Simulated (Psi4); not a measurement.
# AsF3 (SMILES F[As](F)F): B3LYP/6-31G(d) (spherical functions)

Aim: the vertical singlet–triplet gap of AsF3 at B3LYP/6-31G* (spherical functions), from 2 runs. 

The results are computed with Psi4 1.11.

20 further runs of the same task are left out: 19 that didn't finish, 1 set aside as unsound or not needed.

**Experimental background.**

NIST CCCBDB quotes, for the gas: dipole moment 2.59 D.

How close the calculation comes is told below.

## Step 1: Starting point

AsF3 has 4 atoms, charge 0, and is taken as a singlet. SMILES: `F[As](F)F`. The shape is that of a PBE0-D4/def2-TZVP optimisation.

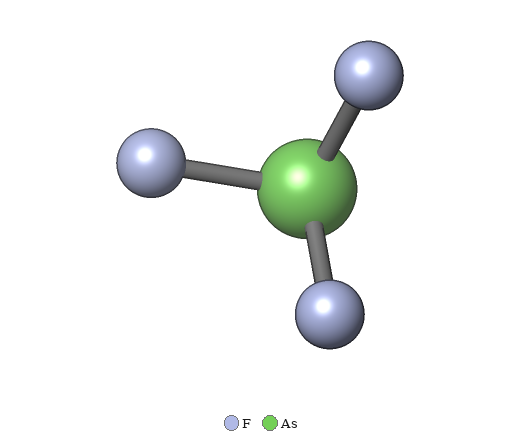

The structure, seen from a chosen angle (fluorine light blue, arsenic green).

## Step 2: A single-point energy at B3LYP/6-31G(d) (spherical functions)

job.in reads:

```
memory 2200 mb

molecule {
  0 1
  F
  As 1 R2
  F 2 R3 1 A3
  F 2 R4 3 A4 1 D4

  R2 = 1.715388
  R3 = 1.715367
  A3 = 95.902
  R4 = 1.715376
  A4 = 95.90342
  D4 = 96.58176
  symmetry c1
}

set basis 6-31G*
set reference rks
set puream true
set e_convergence 1e-09
set d_convergence 1e-08
set scf_type pk
set dft_radial_points 99
set dft_spherical_points 590

energy_value, wavefunction = energy('b3lyp', return_wfn=True)
oeprop(wavefunction, 'QUADRUPOLE', 'DIPOLE', 'WIBERG_LOWDIN_INDICES', title='B3LYP')
```

Run with:

```sh
$ psi4 job.in job.out -n 1
```

job.out:

```text
[...]
  Running in c1 symmetry.
[...]
  Nuclear repulsion =  325.339971182471572
[...]
  Multiplicity = 1
[...]
  Nalpha       = 30
  Nbeta        = 30
[...]
    Number of basis functions: 74
[...]
   @RKS iter   1: -2534.30328253647667   -2.56620e+00   3.41445e-02 ADIIS/DIIS
[...]
   @RKS iter  11: -2535.20606666831009   -1.36424e-12   1.84295e-09 DIIS
[...]
    Orbital Energies [Eh]
    ---------------------
    Doubly Occupied:
       1A   -425.958745     2A    -53.973047     3A    -48.264410
       4A    -48.264410     5A    -48.262704     6A    -24.701790
       7A    -24.701758     8A    -24.701752     9A     -7.129442
      10A     -5.187071    11A     -5.187070    12A     -5.180425
      13A     -1.758860    14A     -1.758860    15A     -1.752597
      16A     -1.752597    17A     -1.749242    18A     -1.218101
      19A     -1.175943    20A     -1.175937    21A     -0.656182
      22A     -0.508479    23A     -0.508475    24A     -0.478055
      25A     -0.439564    26A     -0.439562    27A     -0.414116
      28A     -0.414112    29A     -0.405477    30A     -0.340907
[...]
  @RKS Final Energy: -2535.20606666831009
   => Energetics <=
    Nuclear Repulsion Energy =            325.3399711824715723
    One-Electron Energy =               -4179.0069465723536268
    Two-Electron Energy =                1410.7441379211945787
    DFT Exchange-Correlation Energy =     -92.2832291996221556
    Empirical Dispersion Energy =           0.0000000000000000
    VV10 Nonlocal Energy =                  0.0000000000000000
    Total Energy =                      -2535.2060666683100862
[...]
 Multipole Moments:
 ------------------------------------------------------------------------------------
     Multipole            Electronic (a.u.)      Nuclear  (a.u.)        Total (a.u.)
 ------------------------------------------------------------------------------------
 L = 1.  Multiply by 2.5417464519 to convert [e a0] to [Debye]
 Dipole X            :          1.7201850           -1.1496612            0.5705239
 Dipole Y            :          1.5330730           -1.0246158            0.5084572
 Dipole Z            :          1.3828593           -0.9241906            0.4586687
 Magnitude           :                                                    0.8912930
 L = 2.  Multiply by 1.3450342976 to convert [e a0^2] to [Debye ang]
 Quadrupole XX       :       -102.1978570           78.5122606          -23.6855964
 Quadrupole XY       :         23.5439707          -22.9811275            0.5628432
[...]
```

It took 31 s on 1 thread of Intel Xeon at 2.50GHz (Skylake/Cascade Lake), shared host; peak memory 0.65 GiB.

## Step 3: The triplet, same level

job.inp reads:

```
memory 2.2 GB

molecule geom {
  0 3
  F
  As 1 1.715388
  F 2 1.715367 1 95.902
  F 2 1.715376 3 95.90342 1 96.58176
  symmetry c1
}

set {
  reference uks
  puream true
  e_convergence 1e-09
  d_convergence 1e-08
  scf_type pk
  dft_radial_points 99
  dft_spherical_points 590
  maxiter 100
}

E, wfn = energy('b3lyp/6-31G*', return_wfn=True)
oeprop(wfn, 'DIPOLE', 'MAYER_INDICES', 'LOWDIN_CHARGES')
```

Run with:

```sh
$ psi4 job.inp job.out -n 1
```

job.out:

```text
[...]
  Running in c1 symmetry.
[...]
  Nuclear repulsion =  325.339971182471572
[...]
  Multiplicity = 3
[...]
  Nalpha       = 31
  Nbeta        = 29
[...]
    Number of basis functions: 74
[...]
   @UKS iter   1: -2534.02909294695746   -2.29201e+00   3.44081e-02 ADIIS/DIIS
[...]
   @UKS iter  23: -2534.97591093947676    5.00222e-12   3.50033e-09 DIIS
[...]
   @S^2 Observed:                2.003836289E+00
[...]
    Orbital Energies [Eh]
    ---------------------
    Alpha Occupied:
       1A   -425.966972     2A    -53.980737     3A    -48.272785
       4A    -48.272492     5A    -48.270358     6A    -24.727591
       7A    -24.727566     8A    -24.724599     9A     -7.140284
      10A     -5.199435    11A     -5.199203    12A     -5.190559
      13A     -1.772268    14A     -1.770128    15A     -1.765475
      16A     -1.762927    17A     -1.759795    18A     -1.240917
      19A     -1.200911    20A     -1.200258    21A     -0.683229
      22A     -0.537920    23A     -0.533793    24A     -0.502324
      25A     -0.462809    26A     -0.462068    27A     -0.434036
      28A     -0.433664    29A     -0.425596    30A     -0.392516
      31A     -0.117040
[...]
  @UKS Final Energy: -2534.97591093947676
   => Energetics <=
    Nuclear Repulsion Energy =            325.3399711824715723
    One-Electron Energy =               -4178.0884849443109488
    Two-Electron Energy =                1410.0215425866010719
    DFT Exchange-Correlation Energy =     -92.2489397642381732
    Empirical Dispersion Energy =           0.0000000000000000
    VV10 Nonlocal Energy =                  0.0000000000000000
    Total Energy =                      -2534.9759109394767620
[...]
 Multipole Moments:
 ------------------------------------------------------------------------------------
     Multipole            Electronic (a.u.)      Nuclear  (a.u.)        Total (a.u.)
 ------------------------------------------------------------------------------------
 L = 1.  Multiply by 2.5417464519 to convert [e a0] to [Debye]
 Dipole X            :          1.6684155           -1.1496612            0.5187543
 Dipole Y            :          1.4869027           -1.0246158            0.4622869
 Dipole Z            :          1.1840283           -0.9241906            0.2598377
 Magnitude           :                                                    0.7418429
[...]
```

Wall time 63 s (1 thread of Intel Xeon at 2.50GHz (Skylake/Cascade Lake), shared host); peak memory 0.65 GiB.

## Step 4: What came out

Level: B3LYP/6-31G* (spherical functions).

```
                                        quantity           value
                           singlet: total energy  -2535.20607 Eh
                          singlet: dipole moment          2.27 D
                            singlet: HOMO energy        -9.28 eV
                            singlet: LUMO energy        -0.81 eV
                          singlet: HOMO–LUMO gap         8.46 eV
                           triplet: total energy  -2534.97591 Eh
                          triplet: dipole moment          1.89 D
     triplet: HOMO energy (highest over α and β)        -3.18 eV
                                   triplet: ⟨S²⟩           2.004
vertical energy of the triplet above the singlet        6.263 eV
```

**Reading.** At this shape the triplet lies 6.26 eV (604 kJ/mol) above the singlet. At B3LYP/6-31G*: Experiment gives 2.59 D for the dipole moment (NIST CCCBDB), so the computed value is 0.32 D (13 %) too low.
